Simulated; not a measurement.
# AlN: random displacements, part 2 of 2

Aim: for AlN, see what random moves of the atoms cost.

DFT r2SCAN, scalar-relativistic, plane waves, PAW. Earlier steps stand in the parts before.

## 8. At rms move = 0.046 Å

input.yaml reads:

```yaml
crystal:
  lattice:
    - [4.4752578655, -0.1205765321, -0.1231499034]
    - [0.1205765321, -4.2657993001, 0.0025802651]
    - [0.1231499034, 0.0025802651, -4.4499681935]
  atoms:
    - { symbol: Al, position: [0.0097580393, 0.5030736583, 0.497597508] }
    - { symbol: Al, position: [0.5037632256, -0.0015726287, 0.5028430011] }
    - { symbol: Al, position: [0.5018274915, 0.5012230753, -0.0114149922] }
    - { symbol: Al, position: [-0.0038491685, -0.0088779306, -0.0029617956] }
    - { symbol: "N", position: [0.7419502214, 0.7568067529, 0.7510570206] }
    - { symbol: "N", position: [0.2431574921, 0.2512977036, 0.7633910965] }
    - { symbol: "N", position: [0.2593879486, 0.7489630561, 0.2539304044] }
    - { symbol: "N", position: [0.7440047499, 0.2490863132, 0.2455577572] }
basis:
  ecutwfc: 500
kpoints:
  mp_grid: { grid: [6, 6, 6] }
hamiltonian:
  xc: r2scan
scf:
  occupations: { method: gaussian, width: 0.05 }
output:
  forces: true
  stress: true
  eigenvalues: true
```

Started as:

```console
$ dft run input.yaml --threads 2 --pin off --max-ram 5120MiB --backend cpu --events-out ev --progress --plain --runs-dir out
```

Standard output, cut to the lines that bear on the results:

```text
Warning: RAYON_NUM_THREADS=2 ignored (pool sized by the plan → 2); use --threads N
[...]
Pseudopotentials: kind: paw
Pseudopotential: Al, paw, valence charge 3, recommended cutoff 500 eV (meta_gga), Al.paw
Pseudopotential: N, paw, valence charge 5, recommended cutoff 500 eV (meta_gga), N.paw
Functional definition: r2SCAN
[...]
Crystal: 8 atoms, lattice volume = 84.823 Å³
Basis set: ecut = 500 eV, 2147 PW (Γ), exchange–correlation on 144×128×144 points (64 copies of the dense FFT grid, shifted against one another)
Bands: 24, of which v1, the nominal top of the filled ones, is band 16 counted from 1 (15 counted from 0)
Symmetry: 1 space group operations
Space group: P1 (ITA 1), of the structure as read, at distance tolerance 4.4e-5 Å
k-points: 112 of 216 (time reversal used)
[...]
SCF converged after 7 iterations
Free energy (F): -3713.239685 eV
[...]
E sigma→0 (E₀):  -3713.239685 eV
Fermi energy:    8.507012 eV
[...]
--- Forces (eV/Å), atoms counted from 1 ---
  atom   1  Al    -0.64608635     0.65988638     0.18023682
  atom   2  Al    -0.49570847    -0.37970341     0.69289067
  atom   3  Al    -0.08704631     0.73876714    -0.69696526
  atom   4  Al     0.25073785    -0.15858329    -0.38282947
  atom   5  N      0.97487363     0.31145877     0.09467787
  atom   6  N      0.29589727    -0.21068738     0.80806786
  atom   7  N     -0.70791204    -0.52161344    -0.04905403
  atom   8  N      0.41522830    -0.43954155    -0.64704633
[...]
--- Stress (GPa, compression-positive) ---
       -4.751270      10.181041      10.448606
       10.181051       1.025066      -1.076909
       10.448613      -1.076921      -4.358355
  P = ⅓ Tr σ = -2.6949 GPa (-26.949 kbar)
--- Band table (eV; the first three rows and the last of 112) ---
[... band rows left out ...]
[...]
```

It took 43 s on 2 threads of Intel Xeon at 2.50GHz (Skylake/Cascade Lake), shared host; peak memory 0.62 GiB.

## 9. rms move = 0.075 Å

input.yaml reads:

```yaml
crystal:
  lattice:
    - [4.3679871192, 0.0, 0.0]
    - [0.0, -4.3679871192, 0.0]
    - [0.0, 0.0, -4.3679871192]
  atoms:
    - { symbol: Al, position: [0.0015173386, 0.4853591589, 0.4852187059] }
    - { symbol: Al, position: [0.4905107619, 0.0150630742, 0.5005822066] }
    - { symbol: Al, position: [0.5057812798, 0.4915155733, -0.0068423574] }
    - { symbol: Al, position: [0.0030464684, 0.0010998814, 0.0001936979] }
    - { symbol: "N", position: [0.7348622086, 0.7551521926, 0.7587472363] }
    - { symbol: "N", position: [0.2561810148, 0.2374198011, 0.7465331279] }
    - { symbol: "N", position: [0.2608574415, 0.7650125782, 0.2728887769] }
    - { symbol: "N", position: [0.7472434864, 0.2493777403, 0.2426786059] }
basis:
  ecutwfc: 500
kpoints:
  mp_grid: { grid: [6, 6, 6] }
hamiltonian:
  xc: r2scan
scf:
  occupations: { method: gaussian, width: 0.05 }
output:
  forces: true
  stress: true
  eigenvalues: true
  write_density: true
  write_potential: true
  elf: true
  volumetric_format: npy
```

Started as:

```console
$ dft run input.yaml --threads 2 --pin off --max-ram 5120MiB --backend cpu --events-out ev --progress --plain --runs-dir out
```

Standard output, cut to the lines that bear on the results:

```text
[...]
SCF converged after 7 iterations
Free energy (F): -3713.157203 eV
[...]
E sigma→0 (E₀):  -3713.157203 eV
Fermi energy:    8.541134 eV
[...]
--- Forces (eV/Å), atoms counted from 1 ---
  atom   1  Al    -0.09431604    -1.74954586    -1.35141111
  atom   2  Al     2.01142422     1.46490606    -0.13315458
  atom   3  Al    -0.74649967    -1.24620287    -0.49913567
  atom   4  Al    -0.21764082     1.04662375    -0.04338838
  atom   5  N      1.48041452     0.32417455     0.91694548
  atom   6  N     -1.36330864    -1.78135188    -0.83181353
  atom   7  N     -1.43435927     1.88276823     2.21255725
  atom   8  N      0.36427745     0.05861731    -0.27063791
[...]
--- Stress (GPa, compression-positive) ---
        2.412805      -1.601371      -0.037429
       -1.601296       2.038402       1.827887
       -0.037561       1.827747       2.488651
  P = ⅓ Tr σ = 2.3133 GPa (23.133 kbar)
--- Band table (eV; the first three rows and the last of 112) ---
  k-point 0: bands = ["-9.1006", "-6.7514", "-6.4003", "-6.0615", "1.6603", "1.7348", "1.7728", "4.7167", "4.7492", "4.8048", "4.8443", "4.9210", "5.1678", "6.5788", "6.7610", "6.9247", "10.1576", "10.6077", "11.1025", "11.6189", "16.0813", "16.1121", "16.1480", "19.9328"]
[...]
```

Run time: 47 s. Hardware: 2 threads of Intel Xeon at 2.50GHz (Skylake/Cascade Lake), shared host; peak memory 0.6 GiB.

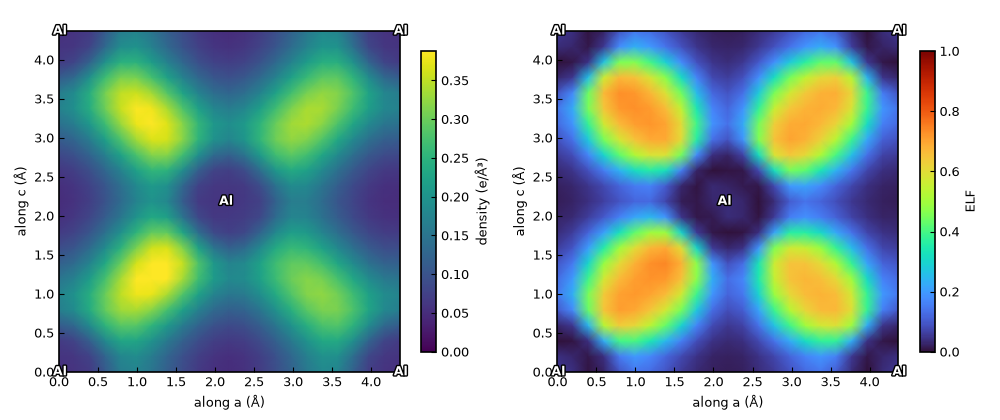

Density (left) and ELF (right) in a lattice plane of the grid's cell (edges 4.37 and 4.37 Å, at 0.001 of the third edge), which holds Al. Only atoms in the plane are labelled. Both are smooth fields of the valence electrons: close to the nuclei they are not physical.

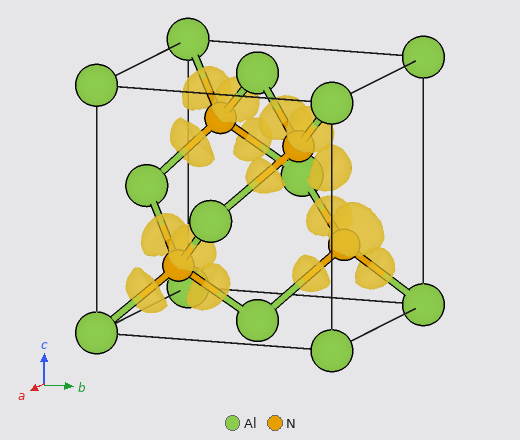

Surface of ELF = 0.84, drawn in one cell.

Outside the cores ELF peaks at 0.90 on the N–Al line, 0.7 Å from N.

## 10. Point rms move = 0.194 Å

input.yaml reads:

```yaml
crystal:
  lattice:
    - [4.2773084959, -0.137542144, -0.2105916891]
    - [0.137542144, -4.3455113315, 0.1566965004]
    - [0.2105916891, 0.1566965004, -4.2795351724]
  atoms:
    - { symbol: Al, position: [0.0202444821, 0.5255958037, 0.4989496925] }
    - { symbol: Al, position: [0.4755020702, -0.0050970489, 0.4921200875] }
    - { symbol: Al, position: [0.4726497325, 0.5531235741, 0.0039808837] }
    - { symbol: Al, position: [0.0388737368, -0.0335387968, -0.0145189176] }
    - { symbol: "N", position: [0.7264405494, 0.7243443066, 0.767340183] }
    - { symbol: "N", position: [0.2138837109, 0.263472274, 0.785531039] }
    - { symbol: "N", position: [0.2830713396, 0.7444263364, 0.2129226034] }
    - { symbol: "N", position: [0.7693343785, 0.2276735509, 0.2536744285] }
basis:
  ecutwfc: 500
kpoints:
  mp_grid: { grid: [6, 6, 6] }
hamiltonian:
  xc: r2scan
scf:
  occupations: { method: gaussian, width: 0.05 }
output:
  forces: true
  stress: true
  eigenvalues: true
```

Started as:

```console
$ dft run input.yaml --threads 2 --pin off --max-ram 5120MiB --backend cpu --events-out ev --progress --plain --runs-dir out
```

Standard output, cut to the lines that bear on the results:

```text
Warning: RAYON_NUM_THREADS=2 ignored (pool sized by the plan → 2); use --threads N
[...]
Pseudopotentials: kind: paw
Pseudopotential: Al, paw, valence charge 3, recommended cutoff 500 eV (meta_gga), Al.paw
Pseudopotential: N, paw, valence charge 5, recommended cutoff 500 eV (meta_gga), N.paw
Functional definition: r2SCAN
[...]
Crystal: 8 atoms, lattice volume = 79.156 Å³
Basis set: ecut = 500 eV, 2001 PW (Γ), exchange–correlation on 128×128×128 points (64 copies of the dense FFT grid, shifted against one another)
Bands: 24, of which v1, the nominal top of the filled ones, is band 16 counted from 1 (15 counted from 0)
Symmetry: 1 space group operations
Space group: P1 (ITA 1), of the structure as read, at distance tolerance 4.3e-5 Å
k-points: 112 of 216 (time reversal used)
[...]
SCF converged after 8 iterations
Free energy (F): -3704.975170 eV
[...]
E sigma→0 (E₀):  -3704.975170 eV
Fermi energy:    8.769480 eV
[...]
--- Forces (eV/Å), atoms counted from 1 ---
  atom   1  Al    -1.66657443     4.18028923     1.25709859
  atom   2  Al     3.19626111    -2.26980277    -0.50813541
  atom   3  Al    16.17947742    22.71558148    15.55281542
  atom   4  Al    -4.85020954    -2.52445314    -0.85638923
  atom   5  N      2.65488580    -4.37469995     3.16432382
  atom   6  N      2.56840521    -0.93603640     2.97576981
  atom   7  N    -16.76778143   -15.65257048   -20.37485760
  atom   8  N     -1.31438420    -1.13829424    -1.21063807
[...]
--- Stress (GPa, compression-positive) ---
       37.925599      33.003914      49.346653
       33.003650      33.661075      33.195530
       49.346425      33.195865      48.728957
  P = ⅓ Tr σ = 40.1052 GPa (401.052 kbar)
--- Band table (eV; the first three rows and the last of 112) ---
[... band rows left out ...]
[...]
```

Wall time 43 s (2 threads of Intel Xeon at 2.50GHz (Skylake/Cascade Lake), shared host); peak memory 0.59 GiB.

## 11. Results of the scan

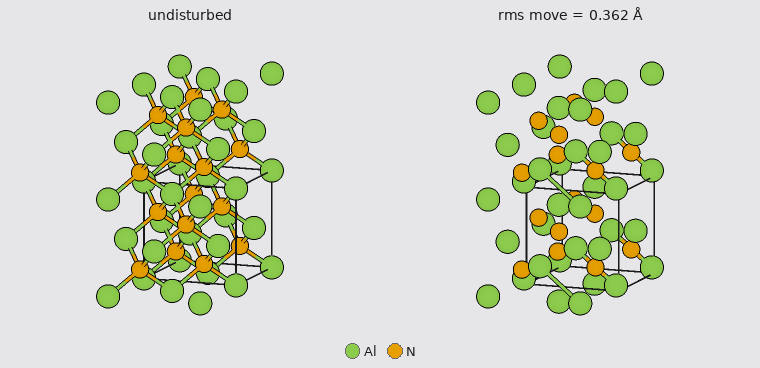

The undisturbed cell and the costliest point of the scan, at one scale, with neighbouring cells.

All points in order; energies are free energies above the reference cell:

| rms move (Å) | ΔE (meV/atom) | largest force (eV/Å) | shortest distance (Å) | pressure (GPa) | gap on the mesh (eV) |
| --- | --- | --- | --- | --- | --- |
| 0.000 | 0.0 | 0.00 | 1.89 | 0.3 | 3.94 |
| 0.046 | 63.6 | 1.03 | 1.85 | -2.7 | 3.26 |
| 0.075 | 73.9 | 3.24 | 1.77 | 2.3 | 3.23 |
| 0.194 | 1096.7 | 31.93 | 1.35 | 40.1 | 0.61 |
| 0.250 | 906.0 | 14.82 | 1.54 | 33.5 | 0.21 |
| 0.254 | 622.6 | 7.37 | 1.61 | 15.5 | 0.42 |
| 0.318 | 1000.4 | 16.05 | 1.50 | 17.9 | 2.14 |
| 0.362 | 2505.9 | 55.95 | 1.24 | 66.8 | 1.34 |

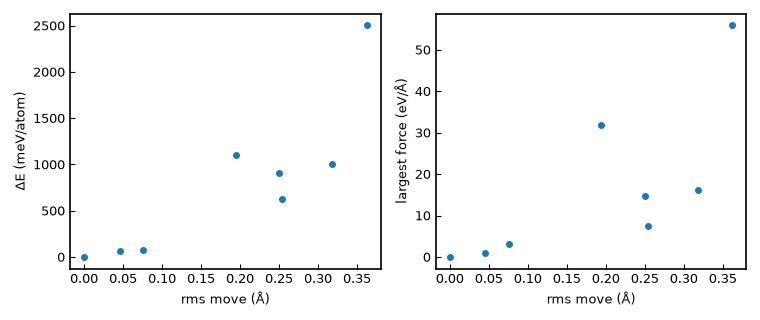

ΔE and largest force along the scan.

## 12. Outcome

The summary covers parts 1 to 2.

| quantity | value |
| --- | --- |
| costliest cell | 2505.9 meV/atom at an rms move of 0.362 Å |

In words: The cost runs from 63.6 to 2505.9 meV/atom. Energy over the square of the rms move lies between 9.7 and 30.5 eV/Å² per atom; a harmonic solid under isotropic random moves would keep it roughly constant, while strain and close contacts change it. The gap on the mesh stays between 0.21 and 3.94 eV. Where forces pass 15 eV/Å atoms stand far too close, the PAW spheres overlap strongly and those numbers are rough.
